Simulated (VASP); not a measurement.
# A VASP study of NdAlGe (LDA + U): structure first, properties next

Aim: relax NdAlGe with LDA + U, compute its properties on that cell and hold them against experiment. The steps: relaxing cell and atoms (LDA + U) and second relaxation. The start is a computed cell from the Materials Project.

Main program and level: VASP 6.6.1; LDA, DFT+U (Nd f 5 eV), spin-polarised from a ferromagnetic start; plane waves and PAW (Nd, Al, Ge_d).

**Measured values to reproduce.**

“Spin order and dynamics in the topological rare-earth germanide semimetals” (2024, arxiv:2406.16425) reports for NdAlGe, LaPtSi-type tetragonal, by powder XRD, Rietveld refinement (Al-flux-grown crystals, slightly Al-rich, 300 K): lattice constant a 4.2355 ± 0.0001 Å [room-temperature value; residual Al flux in the sample]; lattice constant c 14.6568 ± 0.0001 Å [room-temperature value; residual Al flux in the sample].

Report form: the programs' logs are mostly left out.

### Step 1. Starting point

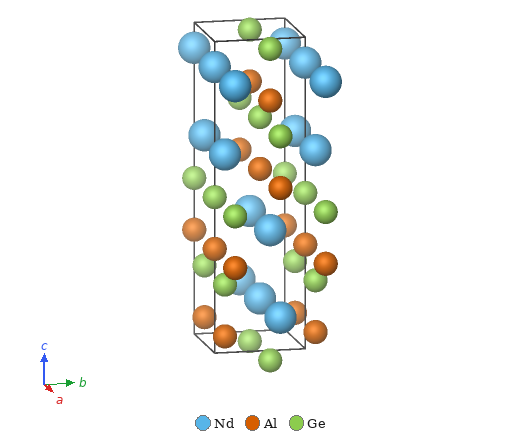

The starting structure, seen slightly off an axis (neodymium blue, aluminium orange, germanium green). 2×1×1 cells are drawn. This picture shows the conventional cell, with its axes. Some periodic images of atoms are drawn too.

### Step 2. Relaxing cell and atoms (LDA + U)

Properties are meant for the cell that this level of theory prefers, so cell and atoms are relaxed first (ISIF = 3) until forces and stress are small; EDIFFG sets the threshold. LDA, the lowest rung, knows the local density alone. A Hubbard U penalises fractional filling of the localised shell, which semilocal functionals favour.

The input, INCAR:

```
SYSTEM = NdAlGe
PREC = Accurate
ENCUT = 440
EDIFF = 1E-06
NELM = 150
ISMEAR = 1
SIGMA = 0.2
LREAL = .FALSE.
ALGO = Normal
GGA = CA
NBANDS = 41
ISPIN = 2
MAGMOM = 3 3 0 0 0 0
LDAU = .TRUE.
LDAUTYPE = 2
LDAUL = 3 -1 -1
LDAUU = 5 0 0
LDAUJ = 0 0 0
LDAUPRINT = 1
LASPH = .TRUE.
LMAXMIX = 6
AMIX = 0.2
BMIX = 1E-04
AMIX_MAG = 0.8
BMIX_MAG = 1E-04
LORBIT = 11
LWAVE = .FALSE.
LCHARG = .FALSE.
KPAR = 4
IBRION = 2
NSW = 60
ISIF = 3
EDIFFG = -0.01
```

The input, POSCAR:

```
NdAlGe
1.0
   -2.1339073065      2.1339073065      7.3274510653
    2.1339073065     -2.1339073065      7.3274510653
    2.1339073065      2.1339073065     -7.3274510653
Nd Al Ge
2 2 2
Direct
    0.9185372000      0.4185372000      0.5000000000
    0.1685372100      0.1685372100      0.0000000000
    0.3345536400      0.8345536400      0.5000000000
    0.5845536400      0.5845536400      0.0000000000
    0.5005934700      0.0005934700      0.5000000000
    0.7505934700      0.7505934700      0.0000000000
```

The input, KPOINTS:

```
Automatic mesh
0
Gamma
6 6 6
0 0 0
```

Potentials, in the order of the species: Nd, Al and Ge_d (PBE family, release 64).

Started as:

```console
> mpirun -np 4 vasp_std
```

It took 51 min on 4 MPI ranks of Intel Xeon 6975P-C (Granite Rapids), shared host; peak memory 2.3 GiB; 3.4 h of CPU time.

The magnetic state follows from one typed start and may not be the lowest. The k-mesh is coarse for a metal. DFT+U on an f shell has many metastable occupations, and no search among them was made. The PAW data sets were made with PBE, a small mismatch for LDA. The run keeps the 8 symmetry operations of its start, so it cannot find a distortion of lower symmetry.

The steps of the relaxation:

| step | energy less that of the first step (eV) | largest force (eV/Å) | pressure (GPa) | volume (Å³) |
| --- | --- | --- | --- | --- |
| 1 | 0.0000 | 0.0770 | -2.14 | 133.46 |
| 2 | -1.2456 | 0.2169 | -0.78 | 127.80 |
| 3 | -1.2456 | 0.2163 | -0.82 | 127.80 |
| 4 | -1.2434 | 0.1227 | 2.51 | 123.11 |
| 5 | -1.2593 | 0.0583 | 0.68 | 125.51 |
| 6 | -1.2730 | 0.1544 | -0.08 | 126.36 |
| 7 | -1.2730 | 0.1663 | -0.23 | 126.42 |
| 8 | -1.2759 | 0.1035 | 0.03 | 126.15 |
| 9 | -1.2768 | 0.0514 | 0.15 | 125.93 |
| 10 | -1.2768 | 0.0432 | 0.26 | 125.90 |
| 11 | -1.2769 | 0.0375 | -0.16 | 126.37 |
| 12 | -1.2771 | 0.0356 | 0.02 | 126.14 |
| 13 | -1.2771 | 0.0320 | -0.13 | 126.21 |
| 14 | -1.2771 | 0.0348 | -0.02 | 126.17 |
| 15 | -1.2771 | 0.0326 | -0.04 | 126.18 |
| 16 | -1.2772 | 0.0207 | 0.01 | 126.15 |
| 17 | -1.2773 | 0.0194 | 0.00 | 126.14 |
| 18 | -1.2773 | 0.0180 | 0.04 | 126.11 |
| 19 | -1.2773 | 0.0199 | -0.03 | 126.12 |
| 20 | -1.2773 | 0.0173 | -0.03 | 126.12 |
| 21 | -1.2773 | 0.0025 | 0.15 | 126.03 |
| 22 | -1.2773 | 0.0064 | -0.05 | 126.06 |

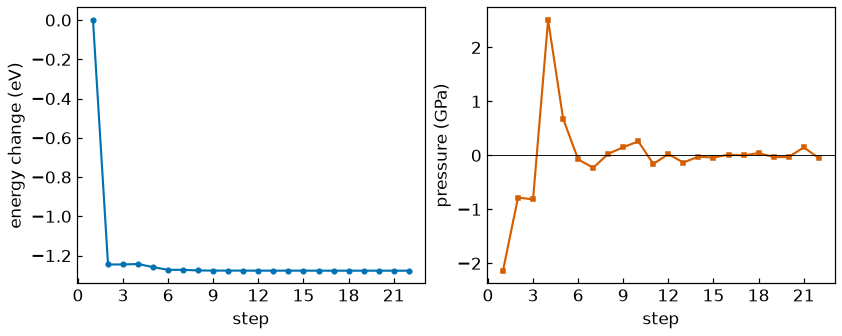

Energy and pressure along the relaxation.

| conventional cell, symmetrised | before | after | change |
| --- | --- | --- | --- |
| a (Å) | 4.268 | 4.165 | -2.4 % |
| b (Å) | 4.268 | 4.165 | -2.4 % |
| c (Å) | 14.655 | 14.533 | -0.8 % |
| volume (Å³/atom) | 22.24 | 21.01 | -5.5 % |

Final coordinates:

```xyz
6
Lattice="-2.0826 2.0826 7.2665 2.0826 -2.0826 7.2665 2.0826 2.0826 -7.2665" Properties=species:S:1:pos:R:3 pbc="T T T"
Nd    0.0000    2.0826    6.0850
Nd    0.0000    0.0000    2.4518
Al    2.0826    0.0000    4.8625
Al    0.0000    0.0000    8.4958
Ge    0.0000    2.0826    0.0057
Ge    0.0000    0.0000   10.9054
```

Numbers from this step:

```yaml
electrons: 62
bands: 41
irreducible_k_points: 30
symmetry_operations: 8
free_energy_toten: -33.76 eV
energy_at_zero_smearing: -33.77 eV
fermi_energy: 6.586 eV
pressure: -0.05065 GPa
moment_of_the_cell_from_the_last_line_of_the_log: -6.146 μB
metallic: yes
scf_cycles_over_all_ionic_steps: 376
```

Spin moment in the PAW sphere by atom:

| atom | spin moment in the PAW sphere (μB) |
| --- | --- |
| Nd1 | -2.88 |
| Nd2 | -2.88 |
| Al3 | 0.01 |
| Al4 | 0.01 |
| Ge5 | 0.02 |
| Ge6 | 0.02 |

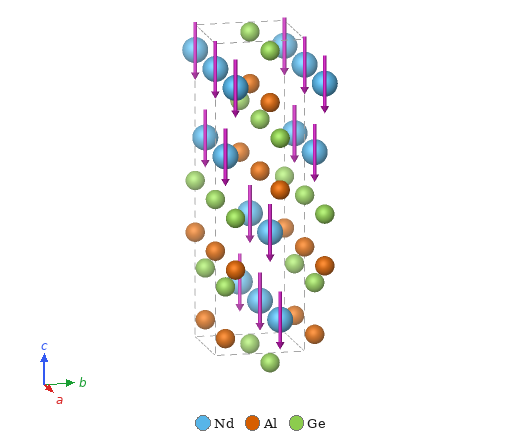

Spin moment in the PAW sphere as arrows, the longest 2.88 μB. Up and down stand for the sign. Arrows give size and sign along the axis of quantisation, drawn up and down the page. 2×1×1 conventional cells are drawn. Some periodic images of atoms are drawn too.

It ends with a largest force of 0.006 eV/Å and a pressure of -0.05 GPa.

### Step 3. Second relaxation

A relaxation keeps the plane waves of the cell it began with, so it is repeated from the new cell, on a basis made for it. The mesh changes with the cell too.

INCAR is that of step 2.

The input, POSCAR:

```
NdAlGe
1.0
   -2.0825638997      2.0825638997      7.2664705339
    2.0825638997     -2.0825638997      7.2664705339
    2.0825638997      2.0825638997     -7.2664705339
Nd Al Ge
2 2 2
Direct
    0.9187055038      0.4187055038      0.5000000000
    0.1687055138      0.1687055138      0.0000000000
    0.3345871237      0.8345871237      0.5000000000
    0.5845871237      0.5845871237      0.0000000000
    0.5003916825      0.0003916825      0.5000000000
    0.7503916825      0.7503916825      0.0000000000
```

The input, KPOINTS:

```
Automatic mesh
0
Gamma
7 7 7
0 0 0
```

Started as:

```console
> mpirun -np 4 vasp_std
```

The job ended after 52 min (4 MPI ranks; peak memory 2.2 GiB).

The run was stopped at its time limit, by a STOPCAR file.

By then 13 ionic steps had been finished.

More ranks or a longer limit would be the way on, or going on from the last geometry.

### Step 4. Results

| Item | Value |
| --- | --- |
| relaxed volume | 21.01 Å³/atom |
| relaxed conventional cell a, b, c | 4.165, 4.165, 14.533 Å |
| space group after relaxing, within 0.02 Å | I4_1md (No. 109) |

With LDA + U, NdAlGe relaxes to 21.01 Å³/atom in space group I4_1md. Spin-orbit coupling is left out, and with elements this heavy it would split and shift bands near the Fermi level. The k-sampling is coarse for a metal, so the Fermi level, moments, pressures and the shape of the cell carry errors. Only the typed magnetic starts were tried, so the magnetic ground state may differ and with it the other results. No search among competing phases was made, and a listed structure need not be the one stable at ambient conditions. All values are for a static lattice at zero temperature.

Calculation against experiment:

```
              quantity  measured       LDA, DFT+U
lattice constant a (Å)    4.2355   4.165 (-1.7 %)
lattice constant c (Å)   14.6568  14.533 (-0.8 %)
```

Measured values from arxiv:2406.16425 (2024).

How well it matches: The lattice constant a is off by -1.7 %. The lattice constant c is off by -0.8 %. The magnetic state of these runs (an ordered one) need not be that of the sample, so the match is not graded. For lattice constants the calculation has a static lattice, without zero-point motion or thermal expansion (measured at up to 300 K).

[Lines on the potential files, build, host, timing and source positions are cut from VASP's logs without a mark.]

[Logs are printed without paths, hosts, clocks, repeated set-up lines and the standing remarks that a program may print on its own settings, such as how far it seeks lower states.]

[Hosts, paths, dates, database ids (printed as entryN), source tags and the programs' standing remarks are cut or masked in the printed files.]

[A measured line is paired with the nearest computed mode of its activity, which favours agreement.]

[In band tables of VASP the shares of atoms and orbitals are scaled to a sum of 1 inside the atoms' spheres.]
